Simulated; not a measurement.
# AlH (triplet): trial inputs and their diagnosis at distance Al1–H2 = 1.455 Å

3 inputs are run for AlH (triplet) as typed; the log has to tell whether the result can be used and what must change.

The runs use an electronic-structure code, Gaussian basis; the settings change from run to run.

17 further runs of the same task are left out: 4 for a known fault of the program, 10 that didn't finish, 3 set aside as unsound or not needed.

## (1) What is computed

The geometry derives from a PBE0/def2-TZVP stationary point (not a proven minimum). One bond is set to the value named and the two fragments are kept rigid.

2 atoms, charge 0, spin multiplicity 3.

Atoms are counted from 1 here; the program's logs count them from 0.

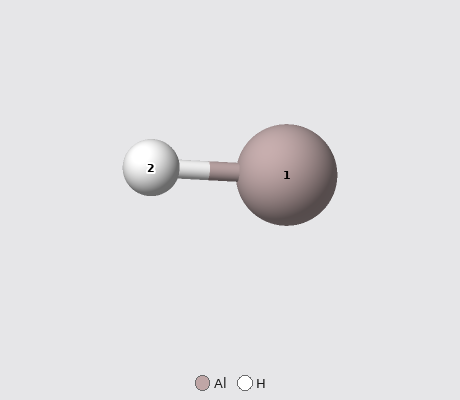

The structure; aluminium light grey, hydrogen white; atoms are numbered from 1 in the order of the file.

## (2) Attempt 1

in.yaml

```yaml
crystal:
  periodic: [false, false, false]
  atoms:
    - {symbol: Al, position_ang: [0.000000, 0.000000, 0.000000]}
    - {symbol: H, position_ang: [0.000000, 0.000000, 1.455000]}
basis:
  gaussian: {orbitals: 6-31G}
magnetization: {spin_polarized: false, initial_magnetization: 2}
correlation: {method: fic_mrcisd_q, electrons: all, active_space: {window: {electrons: 2, orbitals: 200}}}
scf: {lower_state_search: full}
```

Launch:

```sh
dft run in.yaml --threads 1 --pin off --events-out ev --progress --plain --max-ram 2393MiB
```

What it wrote:

```text
Functional definition: HF
  name "HF"
  cite "Fock, Z. Phys. 61, 126 (1930) doi:10.1007/BF01340294"
  parent pbe
  exchange = exact_x
  correlation = 0
170 factors; integrals over basis functions are off by at most 1.4e-4 eV
mean field evaluation 1: about -6594.7879 eV, gradient 5.0e0 eV
mean field evaluation 2: about -6594.7900 eV, gradient 5.0e0 eV
mean field evaluation 4: about -6595.4174 eV, gradient 8.4e-1 eV
mean field evaluation 8: about -6595.4391 eV, gradient 8.4e-4 eV
mean field evaluation 16: about -6595.4391 eV, gradient 1.2e-3 eV
mean field evaluation 32: about -6595.3907 eV, gradient 1.1e0 eV
mean field evaluation 64: about -6595.4391 eV, gradient 7.9e-7 eV
mean field -6595.43905484 eV, -242.3779147163 hartree, gradient 5.2e-7 eV, S^2 2.000000; 6 other end points of the search recorded, 0 dependent functions left out
reference -6595.43905484 eV, -242.3779147163 hartree; 8, 6 occupied and 7, 9 virtual orbitals, 170 factors
Error: 2 electrons in 200 orbitals form no window around the highest filled level of the reference
```

Run time: 0.12 s. Hardware: 1 thread of Arm Neoverse V1, shared host.

**Diagnosis.** The run stopped with an error. The active window can't be built from these electrons and orbitals. To mend it, choose counts that fit the spin, the electrons and the basis.

## (3) Attempt 2

in.yaml

```yaml
crystal:
  periodic: [false, false, false]
  atoms:
    - {symbol: Al, position_ang: [0.000000, 0.000000, 0.000000]}
    - {symbol: H, position_ang: [0.000000, 0.000000, 1.455000]}
basis:
  gaussian: {orbitals: aug-cc-pVDZ}
magnetization: {spin_polarized: false, initial_magnetization: 2}
correlation: {method: ccsd(t), electrons: valence}
```

The command is unchanged.

What it wrote:

```text
Error: YAML parse error: error: line 9 column 23: unknown variant `ccsd(t)`, expected one of mp2, rpa, ccsd, ccsd_t, bccd, bccd_t, ccsdt, ccsdt_q, ccsdt_q_b, ccsdtq, fci, sc_nevpt2, fic_nevpt4_sd, fic_mrcisd_q, fic_mrcisd_q_relaxed
 --> <input>:9:23
  |
7 |   gaussian: {orbitals: aug-cc-pVDZ}
8 | magnetization: {spin_polarized: false, initial_magnetization: 2}
9 | correlation: {method: ccsd(t), electrons: valence}
  |                       ^ unknown variant `ccsd(t)`, expected one of mp2, rpa, ccsd, ccsd_t, bccd, bccd_t, ccsdt, ccsdt_q, ccsdt_q_b, ccsdtq, fci, sc_nevpt2, fic_nevpt4_sd, fic_mrcisd_q, fic_mrcisd_q_relaxed
```

Wall time 0.03 s (1 thread of Arm Neoverse V1, shared host).

What is wrong: The run was refused. The method's name isn't one that the program knows. Fix: name one from the list in the message.

## (4) Attempt 3

in.yaml

```yaml
crystal:
  periodic: [false, false, false]
  atoms:
    - {symbol: Al, position_ang: [0.000000, 0.050000, 1.505000]}
    - {symbol: H, position_ang: [0.000000, 0.000000, 1.455000]}
basis:
  gaussian: {orbitals: cc-pVDZ}
magnetization: {spin_polarized: true, initial_magnetization: 2}
correlation: {method: ccsd, electrons: outside_noble_gas}
output: {forces: true}
```

Same command.

What it wrote (excerpt; [...] marks lines left out):

```text
Functional definition: HF
  name "HF"
  cite "Fock, Z. Phys. 61, 126 (1930) doi:10.1007/BF01340294"
  parent pbe
[...]
224 factors; integrals over basis functions are off by at most 3.0e-4 eV
[...]
mean field -4834.21886648 eV, -177.6542665918 hartree, gradient 5.3e-6 eV, S^2 2.012960; 10 other end points of the search recorded, 0 dependent functions left out
determinant -4834.21886648 eV, -177.6542665918 hartree, with singles and doubles -4835.89500925 eV, -177.7158637027 hartree
determinant -4833.89204400 eV, -177.6422560872 hartree, with singles and doubles -4835.56946026 eV, -177.7038999979 hartree
determinant -4834.21886648 eV, -177.6542665918 hartree, with singles and doubles -4835.88844497 eV, -177.7156224698 hartree
determinant -4833.89204400 eV, -177.6422560872 hartree, with singles and doubles -4835.57269271 eV, -177.7040187884 hartree
5 core orbitals not correlated: weight in the atoms' cores, before any rotation towards them, 0.983 or more for the frozen orbitals, at most 0.006 for the correlated occupied ones
reference -4834.21886648 eV, -177.6542665918 hartree; 3, 1 occupied and 15, 17 virtual orbitals, 224 factors
second order -1.14698417 eV of doubles, -0.00000000 eV of singles
cycle   1  -1.66957882 eV  change   -3.2e-7 eV  update   1.5e-6
[...]
cycle   4  -1.66957956 eV  change    5.0e-8 eV  update   8.3e-8
[...]
Total energy: -4835.88844603 eV, -177.7156225088 hartree
Atom 0 at     0.000000     0.050000     1.505000 Å, force    -0.000000 23541.525575 23541.525575 eV/Å
Atom 1 at     0.000000     0.000000     1.455000 Å, force     0.000000 -23541.525575 -23541.525575 eV/Å
Dipole moment:     0.000000    -0.014482    -0.014482 e Å
```

Run time: 0.51 s. Hardware: 1 thread of Arm Neoverse V1, shared host.

Diagnosis: The run converged, which proves nothing about the input. One atom lies on top of another. The shortest distance is 0.07 Å, against 1.46 Å in the geometry of step 1. Its energy belongs to another geometry. To mend it, restore its position.

## (5) How the runs ended

```
attempt                  level                ended                                                               cause    time
      1  MRCISD+Q(2,200)/6-31G  stopped by an error  the active window can't be built from these electrons and orbitals  0.12 s
      2  'ccsd(t)'/aug-cc-pVDZ              refused                  the method's name isn't one that the program knows  0.03 s
      3    CCSD on UHF/cc-pVDZ            converged                                     one atom lies on top of another  0.51 s
```

1 stopped by an error, 1 refused, 1 converged. The input that converges on a wrong geometry or spin is the dangerous one: no error points at it, so geometry and ⟨S²⟩ have to be checked.
